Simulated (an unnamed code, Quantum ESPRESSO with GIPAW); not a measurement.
# 17O and 39K NMR of K4Br2O, calculated

Aim: the magnetic shielding tensor of every site in K4Br2O and the field gradients at its nuclei.

Method: DFT, PBE, plane-wave PAW (pslibrary 1.0.0 recipes), scalar-relativistic, GIPAW; a patched development version of the program, in Quantum ESPRESSO with GIPAW 8.0dev (patched build).

### 1. Set-up

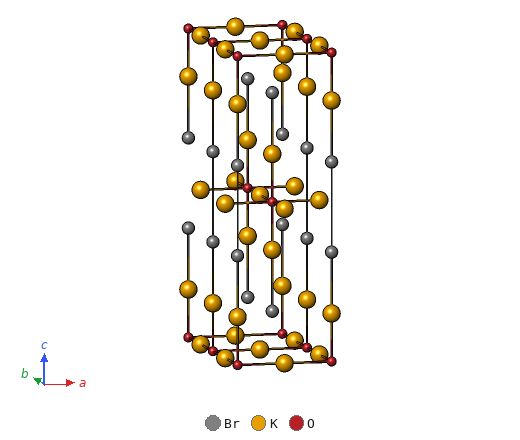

The starting structure, seen slightly off an axis (bromine grey, potassium orange, oxygen red). 1×2×1 cells are drawn. This picture shows the conventional cell, with its axes. Some periodic images of atoms are drawn too.

The cell is an entry of the Crystallography Open Database; it need not be the form that is stable at ambient conditions.

### 2. Self-consistent run

First the ground state. The response equations take the occupied wavefunctions as exact, so conv_thr is set much tighter than for an energy. No empty states are asked for: the response is solved without them. The mesh has a spacing of 0.44 Å⁻¹ at most. The PAW files were made with ld1.x from the pslibrary 1.0.0 recipes, with GIPAW reconstruction switched on.

File scf.in:

```
&control
  calculation = 'scf'
  prefix = 'x'
  outdir = './tmp/'
  pseudo_dir = './'
/
&system
  ibrav = 0
  nat = 7
  ntyp = 3
  ecutwfc = 55
  ecutrho = 330
  nbnd = 28
/
&electrons
  conv_thr = 1.0d-10
  mixing_beta = 0.7
  electron_maxstep = 100
/
ATOMIC_SPECIES
  Br 79.904 Br.pbe-n-kjpaw_psl.1.0.0-gipaw.UPF
  K 39.098 K.pbe-spn-kjpaw_psl.1.0.0-gipaw.UPF
  O 15.999 O.pbe-n-kjpaw_psl.1.0.0-gipaw.UPF
CELL_PARAMETERS angstrom
  -2.57250000 2.57250000 8.26350000
  2.57250000 -2.57250000 8.26350000
  2.57250000 2.57250000 -8.26350000
ATOMIC_POSITIONS crystal
  Br 0.64610000 0.64610000 0.00000000
  Br 0.35390000 0.35390000 0.00000000
  K 0.84470000 0.84470000 0.00000000
  K 0.15530000 0.15530000 0.00000000
  K 0.00000000 0.50000000 0.50000000
  K 0.50000000 0.00000000 0.50000000
  O 0.00000000 0.00000000 0.00000000
K_POINTS automatic
  4 4 4 0 0 0
```

Launch:

```
$ mpirun -np 4 pw.x -nk 4 -in scf.in > scf.out
```

Output:

```text
using ibrav=0 with symmetry is DISCOURAGED, use correct ibrav instead

     bravais-lattice index     =            0
     lattice parameter (alat)  =      17.0621  a.u.
     unit-cell volume          =    1476.1531 (a.u.)^3
     number of atoms/cell      =            7
     number of atomic types    =            3
     number of electrons       =        56.00
     number of Kohn-Sham states=           28
     kinetic-energy cutoff     =      55.0000  Ry
     charge density cutoff     =     330.0000  Ry
     scf convergence threshold =      1.0E-10
     mixing beta               =       0.7000
     number of iterations used =            8  plain     mixing
     Exchange-correlation= SLA-PW-PBX-PBC
                           (   1   4   3   4   0   0   0)
[...]
Br                7.00    79.90400     Br( 1.00)
     K                 9.00    39.09800     K ( 1.00)
     O                 6.00    15.99900     O ( 1.00)

     16 Sym. Ops., with inversion, found
[...]
number of k points=    13
[...]
Dense  grid:   149447 G-vectors     FFT dimensions: ( 100, 100, 100)

     Smooth grid:    81293 G-vectors     FFT dimensions: (  81,  81,  81)

     Check: negative core charge=   -0.000001

     Initial potential from superposition of free atoms

     starting charge      55.9246, renormalised to      56.0000
     Starting wfcs are   44 randomized atomic wfcs

     Self-consistent Calculation

     iteration #  1     ecut=    55.00 Ry     beta= 0.70
     Davidson diagonalization with overlap
     ethr =  1.00E-02,  avg # of iterations =  1.0

     total energy              =    -902.07149188 Ry
     estimated scf accuracy    <       1.71430715 Ry

     iteration #  2     ecut=    55.00 Ry     beta= 0.70
     Davidson diagonalization with overlap
     ethr =  3.06E-03,  avg # of iterations =  9.4

     total energy              =    -900.36775655 Ry
     estimated scf accuracy    <      15.82826760 Ry

     iteration #  3     ecut=    55.00 Ry     beta= 0.70
     Davidson diagonalization with overlap
     ethr =  3.06E-03,  avg # of iterations =  7.7

     total energy              =    -903.01157675 Ry
     estimated scf accuracy    <       0.29638604 Ry

[...]
total energy              =    -903.04668989 Ry
[...]
iteration # 17     ecut=    55.00 Ry     beta= 0.70
     Davidson diagonalization with overlap
     ethr =  1.10E-12,  avg # of iterations =  4.8

     total energy              =    -903.04668989 Ry
     estimated scf accuracy    <          1.2E-10 Ry

     iteration # 18     ecut=    55.00 Ry     beta= 0.70
     Davidson diagonalization with overlap
     ethr =  2.09E-13,  avg # of iterations =  4.8

     End of self-consistent calculation
     [one-electron energies left out]

!    total energy              =    -903.04668989 Ry
     total all-electron energy =    -15393.999854 Ry
     estimated scf accuracy    <          7.4E-12 Ry

     The total energy is the sum of the following terms:
     one-electron contribution =    -143.91359280 Ry
     hartree contribution      =      93.99949403 Ry
     xc contribution           =     -70.21663571 Ry
     ewald contribution        =    -200.32438584 Ry
     one-center paw contrib.   =    -582.59156957 Ry

     convergence has been achieved in  18 iterations
[...]
JOB DONE.
```

It converged in 18 cycles to an estimated accuracy of 7e-12 Ry, on 13 irreducible k-points.

### 3. Shieldings

The job finds the current that a weak uniform field induces (applied as a long wave, q_gipaw) and the field that this current makes at each nucleus. On atoms with p or d valence electrons much of the paramagnetic part arises close to the nucleus, where the PAW partial waves rebuild the true states. pawproj makes the reconstruction use the PAW data sets' own projectors.

File nmr.in:

```
&inputgipaw
  job = 'nmr'
  prefix = 'x'
  tmp_dir = './tmp/'
  restart_mode = 'from_scratch'
  verbosity = 'low'
  q_gipaw = 0.01
  spline_ps = .true.
  conv_threshold = 1.0d-14
  use_nmr_macroscopic_shape = .true.
  pawproj(1) = .true.
  pawproj(2) = .true.
  pawproj(3) = .true.
/
```

Launch:

```
$ mpirun -np 4 gipaw.x -in nmr.in > nmr.out
```

Output:

```text
[banner, memory and clock lines left out]
[a note of our patched build left out]

     Parallelizing q-star over 1 images

     IMPORTANT: XC functional enforced from input :
     Exchange-correlation= PBE
                           (   1   4   3   4   0   0   0)
     Any further DFT definition will be discarded
     Please, verify this is what you really want

     Check: negative core charge=   -0.000001
[...]
projs nearly linearly dependent: l=0  n1,n2= 1, 2  s=  0.99585241
[...]
alpha_pv=     61.3724 eV

     spline_ps is .false., expect some extrapolation errors

     q-space interpolation up to    66.00 Rydberg

     GIPAW job: nmr
     NMR macroscopic correction: yes
             0.6667          0.0000          0.0000
             0.0000          0.6667          0.0000
             0.0000          0.0000          0.6667
[...]
Computing the magnetic susceptibility     isolve=0    ethr=  0.1000E-13
     Starting from scratch
     k-point #    1 of    13      pool #  1
[...]
End of magnetic susceptibility calculation

     f-sum rule (1st term):
           -59.3728         -0.0000         -0.0000
            -0.0000        -59.3728         -0.0000
            -0.0000         -0.0000        -59.3495

     f-sum rule (2nd term):
            -0.4789          0.0000          0.0000
             0.0000         -0.4789          0.0000
             0.0000          0.0000         -0.4825

     f-sum rule (should be   -59.8261):
           -59.8518         -0.0000         -0.0000
            -0.0000        -59.8518         -0.0000
            -0.0000         -0.0000        -59.8321

[... susceptibilities left out ...]
     Contributions to the NMR chemical shifts: -------------------------------

     Macroscopic shape contribution in ppm:                    8.12
             7.9925          0.0000         -0.0000
            -0.0000          7.9925         -0.0000
            -0.0000         -0.0000          8.3787

     Core contribution in ppm:

     Atom  1  Br  pos: ( -0.000000  0.000000  1.182658)  core sigma:        3103.41
     Atom  2  Br  pos: (  0.000000 -0.000000  0.647799)  core sigma:        3103.41
     Atom  3  K   pos: ( -0.000000  0.000000  1.546187)  core sigma:        1193.41
     Atom  4  K   pos: ( -0.000000  0.000000  0.284270)  core sigma:        1193.41
     Atom  5  K   pos: (  0.284919  0.000000  0.000000)  core sigma:        1193.41
     Atom  6  K   pos: (  0.000000  0.284919  0.000000)  core sigma:        1193.41
     Atom  7  O   pos: (  0.000000  0.000000  0.000000)  core sigma:         271.07

     Bare contribution in ppm:

     Atom  1  Br  pos: ( -0.000000  0.000000  1.182658)  bare sigma:          70.34
[...]
Atom  2  Br  pos: (  0.000000 -0.000000  0.647799)  bare sigma:          70.34
[...]
Atom  3  K   pos: ( -0.000000  0.000000  1.546187)  bare sigma:         113.96
[...]
Atom  4  K   pos: ( -0.000000  0.000000  0.284270)  bare sigma:         113.96
[...]
Atom  5  K   pos: (  0.284919  0.000000  0.000000)  bare sigma:         105.91
[...]
Atom  6  K   pos: (  0.000000  0.284919  0.000000)  bare sigma:         105.91
[...]
Atom  7  O   pos: (  0.000000  0.000000  0.000000)  bare sigma:         -49.87
[...]
Diamagnetic contribution in ppm:

     Atom  1  Br  pos: ( -0.000000  0.000000  1.182658)  dia sigma:          -1.70
[...]
Atom  2  Br  pos: (  0.000000 -0.000000  0.647799)  dia sigma:          -1.70
[...]
Atom  3  K   pos: ( -0.000000  0.000000  1.546187)  dia sigma:          -4.11
[...]
Atom  4  K   pos: ( -0.000000  0.000000  0.284270)  dia sigma:          -4.11
[...]
Atom  5  K   pos: (  0.284919  0.000000  0.000000)  dia sigma:          -4.11
[...]
Atom  6  K   pos: (  0.000000  0.284919  0.000000)  dia sigma:          -4.11
[...]
Atom  7  O   pos: (  0.000000  0.000000  0.000000)  dia sigma:          16.81
[...]
Paramagnetic contribution in ppm:

     Atom  1  Br  pos: ( -0.000000  0.000000  1.182658)  para sigma:        -913.06
[...]
Atom  2  Br  pos: (  0.000000 -0.000000  0.647799)  para sigma:        -913.06
[...]
Atom  3  K   pos: ( -0.000000  0.000000  1.546187)  para sigma:        -261.34
[...]
Atom  4  K   pos: ( -0.000000  0.000000  0.284270)  para sigma:        -261.34
[...]
Atom  5  K   pos: (  0.284919  0.000000  0.000000)  para sigma:        -319.75
[...]
Atom  6  K   pos: (  0.000000  0.284919  0.000000)  para sigma:        -319.75
[...]
Atom  7  O   pos: (  0.000000  0.000000  0.000000)  para sigma:        -156.74
[...]
Paramagnetic US occ-occ contribution in ppm:

     Atom  1  Br  pos: ( -0.000000  0.000000  1.182658)  para_oo sigma:           1.13
[...]
Atom  2  Br  pos: (  0.000000 -0.000000  0.647799)  para_oo sigma:           1.13
[...]
Atom  3  K   pos: ( -0.000000  0.000000  1.546187)  para_oo sigma:          -0.22
[...]
Atom  4  K   pos: ( -0.000000  0.000000  0.284270)  para_oo sigma:          -0.22
[...]
Atom  5  K   pos: (  0.284919  0.000000  0.000000)  para_oo sigma:          -0.68
[...]
Atom  6  K   pos: (  0.000000  0.284919  0.000000)  para_oo sigma:          -0.68
[...]
Atom  7  O   pos: (  0.000000  0.000000  0.000000)  para_oo sigma:           1.79
[...]
Paramagnetic US L_R Q_R contribution in ppm:

     Atom  1  Br  pos: ( -0.000000  0.000000  1.182658)  para_lq sigma:         492.26
[...]
Atom  2  Br  pos: (  0.000000 -0.000000  0.647799)  para_lq sigma:         492.26
[...]
Atom  3  K   pos: ( -0.000000  0.000000  1.546187)  para_lq sigma:         111.31
[...]
Atom  4  K   pos: ( -0.000000  0.000000  0.284270)  para_lq sigma:         111.31
[...]
Atom  5  K   pos: (  0.284919  0.000000  0.000000)  para_lq sigma:         107.87
[...]
Atom  6  K   pos: (  0.000000  0.284919  0.000000)  para_lq sigma:         107.87
[...]
Atom  7  O   pos: (  0.000000  0.000000  0.000000)  para_lq sigma:        -234.37
[...]
Total NMR chemical shifts in ppm: ---------------------------------------
     (adopting the Simpson convention for anisotropy and asymmetry)-----------

     Atom  1  Br  pos: ( -0.000000  0.000000  1.182658)  Total sigma:        2760.50
          2745.0574         -0.0000         -0.0000
             0.0000       2745.0574          0.0000
            -0.0000          0.0000       2791.3709

     Br      1    anisotropy:     46.31    eta:    0.0000
[...]
Atom  2  Br  pos: (  0.000000 -0.000000  0.647799)  Total sigma:        2760.50
[... its tensor is left out ...]
     Atom  3  K   pos: ( -0.000000  0.000000  1.546187)  Total sigma:        1161.13
          1118.8868         -0.0000         -0.0000
             0.0000       1118.8868          0.0000
             0.0000          0.0000       1245.6314

     K       3    anisotropy:    126.74    eta:    0.0000
[...]
Atom  4  K   pos: ( -0.000000  0.000000  0.284270)  Total sigma:        1161.13
[... its tensor is left out ...]
     Atom  5  K   pos: (  0.284919  0.000000  0.000000)  Total sigma:        1090.78
          1227.2786         -0.0000          0.0000
            -0.0000       1021.4771          0.0000
            -0.0000          0.0000       1023.5727

     K       5    anisotropy:    204.75    eta:    0.0154
[...]
Atom  6  K   pos: (  0.000000  0.284919  0.000000)  Total sigma:        1090.78
[... its tensor is left out ...]
     Atom  7  O   pos: (  0.000000  0.000000  0.000000)  Total sigma:        -143.19
          -144.3181          0.0000         -0.0000
            -0.0000       -144.3181          0.0000
            -0.0000          0.0000       -140.9284

     O       7    anisotropy:      3.39    eta:    0.0000
[...]
```

The f-sum rule is met to 0.026 of 59.8 (0.04 %). Converged shieldings require that this miss be small, but a small miss does not prove them.

From the symmetric part of each tensor, with principal values σ11 ≤ σ22 ≤ σ33: σ_iso is their mean, the span is σ33 − σ11 and the skew 3(σ_iso − σ22)/span. (gipaw.x prints an anisotropy in another convention.)

```tsv
site	atom no.	atoms in cell	σ_iso (ppm)	span (ppm)	skew
Br	1	2	2752	46	1.00
K(1)	3	2	1153.0	126.4	1.00
K(2)	5	2	1082.7	205.8	0.98
O	7	1	-151.3	3.0	1.00
```

The printed totals hold a macroscopic shape term of 8.1 ppm, which is taken off the shieldings here and below (some reference lines add a sphere's term back, as they say). It is the term of a spherical sample, from the valence susceptibility, a rough estimate, since the susceptibility converges slowly and lacks part of the PAW terms. Differences within the crystal don't depend on it, but shieldings of different compounds can't be compared to better than a few ppm without it.

An axis of order three or more runs through Br, K(1) and O, so two principal values coincide and the skew is ±1. In this run the largest span is that of K(2) (site symmetry mmm), with principal values 1013.5, 1015.2 and 1219.3 ppm.

How the isotropic values are made up (ppm). The core part is that of the free atom's core; bare is the current of the smooth valence states; the last two are what the PAW spheres add to the diamagnetic and the paramagnetic current:

```tsv
site	core	bare	reconstruction, dia	reconstruction, para
Br	3103.4	70.3	-1.7	-419.7
K(1)	1193.4	114.0	-4.1	-150.3
K(2)	1193.4	105.9	-4.1	-212.6
O	271.1	-49.9	16.8	-389.3
```

### 4. Electric field gradients

17O, 39K and 81Br have a quadrupole moment, which couples to the field gradient and broadens the lines. The gradient is a property of the ground-state density and needs no response; it is taken from a second code that counts the whole PAW charge. C_Q = eQV_zz/h, with Q = -0.02558 barn for 17O, 0.0603 barn for 39K, 0.2579 barn for 81Br.

This step: DFT, PBE, plane-wave PAW, default files (PAW set soft_2), scalar-relativistic, field gradients (unnamed code), on the same atoms.

The gradients were asked for in a first single point on this cell, whose log ends:

```text
[... set-up, SCF cycles and energies left out ...]
--- PAW observables at the nuclei: V_zz in 10²¹ V/m², potentials from the cell's mean, atoms counted from 1 ---
  atom   1  Br V_zz =    -1.636759   η = 0.0000   by run symmetry: allowed   C_q = -10.2068 MHz
  atom   2  Br V_zz =    -1.636759   η = 0.0000   by run symmetry: allowed   C_q = -10.2068 MHz
  atom   3  K  V_zz =    -4.797742   η = 0.0000   by run symmetry: allowed   C_q = -6.9953 MHz
  atom   4  K  V_zz =    -4.797742   η = 0.0000   by run symmetry: allowed   C_q = -6.9953 MHz
  atom   5  K  V_zz =    -8.743671   η = 0.0616   by run symmetry: allowed   C_q = -12.7487 MHz
  atom   6  K  V_zz =    -8.743671   η = 0.0616   by run symmetry: allowed   C_q = -12.7487 MHz
  atom   7  O  V_zz =    +1.080257   η = 0.0000   by run symmetry: allowed   C_q = -0.6682 MHz
[the lines on potentials at the nuclei are left out]
```

It took 2.6 s on 4 threads of Arm Neoverse V2, shared host; peak memory 0.57 GiB; 7.7 s of CPU time.

The coupling of 39K on K(2) (spin 3/2, C_Q -12.75 MHz) is strong: ν_Q = 3C_Q/[2I(2I−1)] reaches 34 % of the Zeeman splitting at 9.4 T. Second-order theory fails there; such lines are recorded static at high field, or by NQR.

### 5. Sites, surroundings and shifts

Covalently bonded atoms count as neighbours within 1.18 times the sum of their radii. Otherwise a cation's neighbours lie within 1.2 times its shortest bond (1.3 for large cations, each anion's radius taken off where they differ), and an anion's are the cations that count it.

```tsv
site	atom no.	atoms in cell	surroundings	bonds (Å)	σ_iso (ppm)	C_Q (MHz)	η_Q
Br	1	2	bound to K9	3.28 to 3.64	2752	-10.21	0.00
K(1)	3	2	KOBr5	2.57 to 3.64	1153.0	-7.00	0.00
K(2)	5	2	KO2Br4	2.57 to 3.53	1082.7	-12.75	0.06
O	7	1	bound to K6	2.57 to 2.57	-151.3	-0.67	0.00
```

The 2 K sites spread over 70.4 ppm in shielding, from K(2) (least shielded) to K(1).

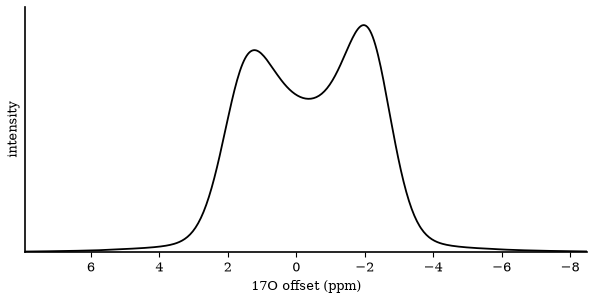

Simulated spectrum: 17O static powder, 14.1 T (81.4 MHz), central transition to second order, lines broadened by 1.5 ppm; the axis counts ppm from the isotropic position of O, as −Δσ; rigid lattice, with dipolar and J couplings and satellite transitions left out. Most prominent maxima (ppm: height): 1.2: 0.89, -2.0: 1.00.

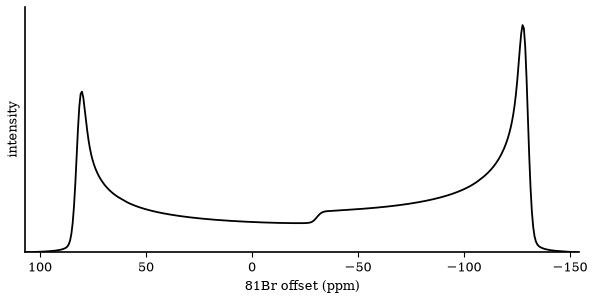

Simulated spectrum: 81Br static powder, 23.5 T (271.2 MHz), central transition to second order, lines broadened by 4.2 ppm; the axis counts ppm from the isotropic position of Br, as −Δσ; rigid lattice, with dipolar and J couplings and satellite transitions left out. Most prominent maxima (ppm: height): 80.2: 0.71, -127.6: 1.00.

### 6. What goes wrong with a poor setting

For contrast, the same job on a spoilt input.

Edit nmr.in of step 3 so:

```diff
@@ -6,3 +6,3 @@
   verbosity = 'low'
-  q_gipaw = 0.01
+  q_gipaw = 0.5
   spline_ps = .true.
```

Output:

```text
[banner, memory and clock lines left out]
[a note of our patched build left out]

     Parallelizing q-star over 1 images

     IMPORTANT: XC functional enforced from input :
     Exchange-correlation= PBE
                           (   1   4   3   4   0   0   0)
     Any further DFT definition will be discarded
     Please, verify this is what you really want

     Check: negative core charge=   -0.000001
[...]
projs nearly linearly dependent: l=0  n1,n2= 1, 2  s=  0.99585241
[...]
alpha_pv=     61.3724 eV

     spline_ps is .false., expect some extrapolation errors

     q-space interpolation up to    66.00 Rydberg

     GIPAW job: nmr
     NMR macroscopic correction: yes
             0.6667          0.0000          0.0000
             0.0000          0.6667          0.0000
             0.0000          0.0000          0.6667
[...]
Computing the magnetic susceptibility     isolve=0    ethr=  0.1000E-13
     Starting from scratch
     k-point #    1 of    13      pool #  1
     ATTENTION: ik=   1  ibnd= 19  eigenvalues differ too much!
        -8.7087     -8.4752
     ATTENTION: ik=   1  ibnd= 21  eigenvalues differ too much!
         0.7948      0.5704
     ATTENTION: ik=   1  ibnd= 27  eigenvalues differ too much!
         4.3788      4.0108
[...]
ATTENTION: ik=   4  ibnd= 28  eigenvalues differ too much!
         4.3188      3.9613
     ATTENTION: ik=   4  ibnd= 28  eigenvalues differ too much!
         4.3188      3.9613
```

The run was cut off at the time limit set for it, so what the fault does to the result is not seen. The fault: a field wave vector far too long. The field is then no longer uniform over the cell, and the limit q → 0 is not reached.

### 7. Results

```yaml
17o_shielding_without_shape_term: -151.3 ppm
17o_size_of_c_q: 0.67 MHz
39k_shielding_without_shape_term: 1082.7, 1153.0 ppm
39k_size_of_c_q: 12.75, 7.00 MHz
81br_shielding_without_shape_term: 2752 ppm
81br_size_of_c_q: 10.21 MHz
```

17O has one site (bound to K6), with isotropic shielding -151.3 ppm (shape term left out) and C_Q -0.67 MHz. A shift needs a reference, δ = σ_ref − σ, fixed on measured compounds; for 17O of this kind at this level too few were at hand, or they scattered too widely about a line, so none is given. No sound run at another cutoff or mesh is at hand, so convergence rests on the f-sum rule and on experience with these files. In PBE checks against another PAW code, field gradients made this way came out 2 to 6 % larger on O (three silicas and corundum) and 10 % smaller on Al (corundum alone). This build of gipaw.x prints that it is not audited and that its numbers are no references by themselves. It also reports spline_ps as false although the input sets it; why was not traced.

[Banner, clock, file and message-heading lines were taken out of the pw.x and gipaw.x logs.]

[Logs are printed without paths, hosts, clocks, repeated set-up lines and the standing remarks that a program may print on its own settings, such as how far it seeks lower states.]

[Hosts, paths, dates, database ids (printed as entryN), source tags and the programs' standing remarks are cut or masked in the printed files.]

[Where no reference line passes its bar on scatter, no shift is given, so a measured shift of this compound may stand uncompared.]
